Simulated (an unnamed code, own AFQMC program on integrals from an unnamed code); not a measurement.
# BSiH2 (doublet): AFQMC on the coupled-cluster ladder at scale of all distances = 1.108, cc-pVDZ, part 2 of 2

unnamed code, Gaussian basis, and an in-house AFQMC program on its integrals; all values are calculated; cc-pVDZ, frozen cores. The steps go on from the part before.

## Step 9: CCSDT(Q) on ROHF

The input, in.yaml:

```yaml
crystal:
  periodic: [false, false, false]
  atoms:
    - {symbol: Si, position_ang: [-0.094181, 0.000000, 0.547671]}
    - {symbol: B, position_ang: [0.098028, -0.000001, -1.608657]}
    - {symbol: H, position_ang: [0.786429, -1.337177, 0.996874]}
    - {symbol: H, position_ang: [0.786431, 1.337178, 0.996872]}
basis:
  gaussian: {orbitals: cc-pVDZ}
magnetization: {spin_polarized: false, initial_magnetization: 1}
correlation: {method: ccsdt_q, electrons: outside_noble_gas}
```

The run is started by

```bash
$ dft run in.yaml --threads 1 --pin off --events-out ev --progress --plain --max-ram 1382MiB
```

Standard output, shortened:

```text
Functional definition: HF
  name "HF"
  cite "Fock, Z. Phys. 61, 126 (1930) doi:10.1007/BF01340294"
  parent pbe
[...]
798 factors; integrals over basis functions are off by at most 1.6e-7 eV
[...]
mean field -8560.13863555 eV, -314.5792925860 hartree, gradient 2.0e-6 eV, S^2 0.750000; 11 other end points of the search recorded, 0 dependent functions left out
[...]
determinant -8560.13863555 eV, -314.5792925860 hartree, with singles and doubles -8565.47337448 eV, -314.7753406256 hartree
determinant -8560.03885231 eV, -314.5756256197 hartree, with singles and doubles -8565.50694357 eV, -314.7765742670 hartree
determinant -8560.00594345 eV, -314.5744162415 hartree, with singles and doubles -8565.53148605 eV, -314.7774761866 hartree
determinant -8558.75721455 eV, -314.5285263006 hartree, with singles and doubles -8564.36996200 eV, -314.7347909651 hartree
determinant -8558.50408839 eV, -314.5192240859 hartree, with singles and doubles -8564.26743825 eV, -314.7310232869 hartree
determinant -8560.13863555 eV, -314.5792925860 hartree, with singles and doubles -8565.53716186 eV, -314.7776847686 hartree
determinant -8560.03885231 eV, -314.5756256197 hartree, with singles and doubles -8565.51820859 eV, -314.7769882491 hartree
determinant -8560.00594345 eV, -314.5744162415 hartree, with singles and doubles -8565.53378983 eV, -314.7775608488 hartree
[...]
6 core orbitals not correlated: weight in the atoms' cores, before any rotation towards them, 1.000 or more for the frozen orbitals, at most 0.000 for the correlated occupied ones
reference -8560.03885231 eV, -314.5756256197 hartree; 5, 4 occupied and 31, 32 virtual orbitals, 798 factors
second order -4.17171128 eV of doubles, -0.08040452 eV of singles
cycle   1  -4.98055131 eV  change   -7.3e-1 eV  update   1.2e-1
[...]
cycle  31  -5.79815768 eV  change   -3.1e-7 eV  update   6.5e-7
perturbative correction -0.01805871 eV, -0.0006636452 hartree
Total energy: -8565.85506870 eV, -314.7893676296 hartree
```

Wall time 18 s (1 thread of Arm Neoverse V2, shared host); peak memory 0.29 GiB.

From the report: correlation -5.8162 eV; T1 0.057; largest double amplitude 0.20.

## Step 10: CCSD(T) on UHF

Changes to in.yaml since step 9:

```diff
@@ -9,3 +9,3 @@
   gaussian: {orbitals: cc-pVDZ}
-magnetization: {spin_polarized: false, initial_magnetization: 1}
-correlation: {method: ccsdt_q, electrons: outside_noble_gas}
+magnetization: {spin_polarized: true, initial_magnetization: 1}
+correlation: {method: ccsd_t, electrons: outside_noble_gas, hamiltonian_folder: ham}
```

The command is unchanged.

Standard output, shortened:

```text
Functional definition: HF
  name "HF"
  cite "Fock, Z. Phys. 61, 126 (1930) doi:10.1007/BF01340294"
  parent pbe
[...]
404 factors; integrals over basis functions are off by at most 1.1e-3 eV
[...]
mean field -8560.67697765 eV, -314.5990762935 hartree, gradient 3.0e-6 eV, S^2 1.241470; 17 other end points of the search recorded, 0 dependent functions left out
determinant -8560.67697765 eV, -314.5990762935 hartree, with singles and doubles -8565.50127667 eV, -314.7763660124 hartree
determinant -8560.44151330 eV, -314.5904231380 hartree, with singles and doubles -8565.24029509 eV, -314.7667751161 hartree
determinant -8560.18124862 eV, -314.5808585875 hartree, with singles and doubles -8564.49361345 eV, -314.7393350718 hartree
determinant -8560.16512981 eV, -314.5802662320 hartree, with singles and doubles -8564.98789212 eV, -314.7574994781 hartree
[...]
determinant -8560.44151330 eV, -314.5904231380 hartree, with singles and doubles -8565.33572752 eV, -314.7702821932 hartree
determinant -8560.16512981 eV, -314.5802662320 hartree, with singles and doubles -8565.53319429 eV, -314.7775389632 hartree
determinant -8560.13326594 eV, -314.5790952567 hartree, with singles and doubles -8565.46299594 eV, -314.7749592214 hartree
determinant -8560.13326594 eV, -314.5790952567 hartree, with singles and doubles -8565.49474428 eV, -314.7761259516 hartree
6 core orbitals not correlated: weight in the atoms' cores, before any rotation towards them, 1.000 or more for the frozen orbitals, at most 0.000 for the correlated occupied ones
reference -8560.67697765 eV, -314.5990762935 hartree; 5, 4 occupied and 31, 32 virtual orbitals, 404 factors
second order -3.47592419 eV of doubles, -0.00000000 eV of singles
cycle   1  -4.86127738 eV  change   -8.5e-7 eV  update   3.5e-6
perturbative correction -0.20620100 eV, -0.0075777471 hartree
Total energy: -8565.74445603 eV, -314.7853026891 hartree
```

Run time: 5.5 s. Hardware: 1 thread of Arm Neoverse V2, shared host.

From the report: ⟨S²⟩ of the determinant 1.241 (pure doublet: 0.75); correlation -5.0675 eV; T1 0.075; largest double amplitude 0.10.

This run also writes the integrals to the folder ham.

## Step 11: CCSDT(Q) on UHF

Changes to in.yaml since step 10:

```diff
@@ -10,2 +10,2 @@
 magnetization: {spin_polarized: true, initial_magnetization: 1}
-correlation: {method: ccsd_t, electrons: outside_noble_gas, hamiltonian_folder: ham}
+correlation: {method: ccsdt_q, electrons: outside_noble_gas}
```

Same command.

Standard output, shortened:

```text
Functional definition: HF
  name "HF"
  cite "Fock, Z. Phys. 61, 126 (1930) doi:10.1007/BF01340294"
  parent pbe
[...]
798 factors; integrals over basis functions are off by at most 1.6e-7 eV
[...]
mean field -8560.67699939 eV, -314.5990770921 hartree, gradient 3.4e-6 eV, S^2 1.241474; 17 other end points of the search recorded, 0 dependent functions left out
determinant -8560.67699939 eV, -314.5990770921 hartree, with singles and doubles -8565.50129434 eV, -314.7763666619 hartree
determinant -8560.44153939 eV, -314.5904240967 hartree, with singles and doubles -8565.24031572 eV, -314.7667758744 hartree
determinant -8560.18127688 eV, -314.5808596259 hartree, with singles and doubles -8564.49364016 eV, -314.7393360537 hartree
determinant -8560.16514953 eV, -314.5802669567 hartree, with singles and doubles -8564.98767350 eV, -314.7574914440 hartree
[...]
determinant -8560.16514953 eV, -314.5802669567 hartree, with singles and doubles -8565.53320887 eV, -314.7775394990 hartree
determinant -8560.13328613 eV, -314.5790959984 hartree, with singles and doubles -8565.46301978 eV, -314.7749600974 hartree
determinant -8560.13328613 eV, -314.5790959984 hartree, with singles and doubles -8565.49476512 eV, -314.7761267175 hartree
6 core orbitals not correlated: weight in the atoms' cores, before any rotation towards them, 1.000 or more for the frozen orbitals, at most 0.000 for the correlated occupied ones
reference -8560.67699939 eV, -314.5990770921 hartree; 5, 4 occupied and 31, 32 virtual orbitals, 798 factors
second order -3.47595871 eV of doubles, -0.00000000 eV of singles
cycle   1  -4.22089185 eV  change   -7.4e-1 eV  update   9.8e-2
[...]
cycle  34  -5.16075916 eV  change   -9.1e-7 eV  update   9.6e-7
perturbative correction -0.02062507 eV, -0.0007579574 hartree
Total energy: -8565.85838362 eV, -314.7894894506 hartree
```

Run time: 21 s. Hardware: 1 thread of Arm Neoverse V2, shared host; peak memory 0.25 GiB.

From the report: ⟨S²⟩ of the determinant 1.241 (pure doublet: 0.75); correlation -5.1814 eV; T1 0.094; largest double amplitude 0.16.

## Step 12: Phaseless AFQMC, CISD trial on UHF

It reads the integrals that the CCSD(T) run on this determinant wrote.

The run is started by

```bash
$ afqmc ham --method phaseless --trial cisd --walkers 60 --populations 1 --least-time 40 --time-step 0.005 --steps-per-block 50 --equilibration-blocks 28 --max-blocks 300 --target-error 0.00036 --factor-cut 1e-05 --start spin_pure --seed 6288 --release-times 0.24,0.51,0.99,1.62,2.4 --release-step 0.03 --release-every 4 --taylor-order 6
```

Standard output:

```text
orbitals 36  electrons 5 4  factors 267 of 404
reference energy -314.59907629 Eh
CCSD correlation -0.17864787 Eh in 19 cycles, weight of the determinant in the CISD state 0.7619
energy of the start -314.756827 Eh
 block  time / (1/Eh)  mean weight  energy / Eh
     1     0.250  1.0016  -314.762827
     2     0.500  1.0002  -314.767343
     3     0.750  1.0010  -314.771907
     4     1.000  1.0008  -314.772498
     5     1.250  1.0005  -314.775286
     6     1.500  0.9985  -314.780018
     7     1.750  1.0011  -314.779020
     8     2.000  0.9994  -314.780426
     9     2.250  0.9986  -314.783569
    10     2.500  1.0012  -314.790394
    17     4.250  0.9985  -314.780979
    25     6.250  0.9992  -314.789071
    33     8.250  0.9971  -314.798225
    41    10.250  0.9994  -314.788237
    49    12.250  1.0005  -314.801358
    57    14.250  0.9985  -314.785403
    65    16.250  1.0015  -314.788773
    73    18.250  0.9997  -314.790330
    81    20.250  1.0007  -314.779572
    89    22.250  1.0011  -314.784979
    97    24.250  1.0007  -314.789991
   105    26.250  1.0011  -314.784505
   113    28.250  1.0015  -314.784041
   121    30.250  0.9991  -314.795684
   129    32.250  0.9985  -314.797076
   137    34.250  1.0031  -314.787635
   145    36.250  1.0001  -314.785853
   153    38.250  0.9967  -314.793541
   161    40.250  0.9991  -314.788032
   169    42.250  1.0008  -314.788084
   177    44.250  1.0000  -314.785665
   185    46.250  1.0013  -314.787637
   193    48.250  0.9994  -314.789567
   201    50.250  0.9990  -314.786974
   209    52.250  1.0017  -314.780106
   217    54.250  1.0004  -314.787701
   225    56.250  0.9997  -314.778219
   233    58.250  0.9966  -314.796910
   241    60.250  1.0014  -314.781876
   249    62.250  0.9998  -314.785624
   257    64.250  0.9994  -314.776383
   265    66.250  1.0003  -314.783545
   273    68.250  1.0005  -314.785847
   281    70.250  1.0006  -314.788836
   289    72.250  0.9988  -314.789906
   297    74.250  0.9996  -314.789645
   305    76.250  0.9994  -314.794982
   313    78.250  1.0004  -314.794606
   321    80.250  0.9995  -314.793200
blocks merged  error / Eh  count
     1  0.000349  300
     2  0.000458  150
     4  0.000602  75
     8  0.000698  37
    16  0.000845  18
    32  0.001106  9
released: time / (1/Eh)  energy / Eh  error  mean overlap
  0.24  -314.788332  0.000808  0.9986
  0.51  -314.788677  0.000844  0.9920
  0.99  -314.788992  0.000696  0.9742
  1.62  -314.790309  0.000685  0.9525
  2.40  -314.788939  0.000712  0.9632
energy -314.788451 +/- 0.000845 Eh
```

Hardware: 1 thread of Arm Neoverse V2, shared host.

Energy -8565.8301 ± 0.0230 eV. Caveats: constraint bias not in the error; error above the target. The error still grows with block length (0.0190 to 0.0301 eV), so the bar may be too small.

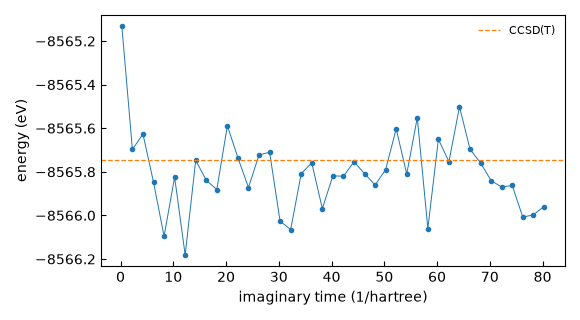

Block energies along the walk.

## Step 13: All levels side by side

On the UHF determinant, counted from CCSDT(Q) (a yardstick, not exact):

```tsv
level	energy (eV)	from CCSDT(Q) (kJ/mol)	statistical error (kJ/mol)
HF	-8560.6770	+499.9	
MP2	-8564.1529	+164.6	
CCSD	-8565.5383	+30.9	
CCSD(T)	-8565.7445	+11.0	
CCSDT(Q)	-8565.8584	0.0	
Phaseless AFQMC, CISD trial, step 0.005, 60 walkers	-8565.8301	+2.7	2.2
```

The functionals' totals stand on their own zeros and serve differences with other points: PBE -8575.503 eV; r2SCAN -8579.456 eV; PBE0 -8576.301 eV; B3LYP -8581.426 eV; wB97M-V -8579.435 eV; B2PLYP -8576.230 eV.

## Step 14: Results

This closing draws on all 2 parts.

```
                                        quantity              value
                    CCSD(T) on UHF from CCSDT(Q)       +11.0 kJ/mol
Phaseless AFQMC, CISD trial on UHF from CCSDT(Q)  +2.7 ± 2.2 kJ/mol
```

What this shows: On UHF the phaseless walk with the CISD trial lies +2.7 kJ/mol from CCSDT(Q), within three error bars. Error bars are statistical and leave out the constraint, the time step and what remains of the start.
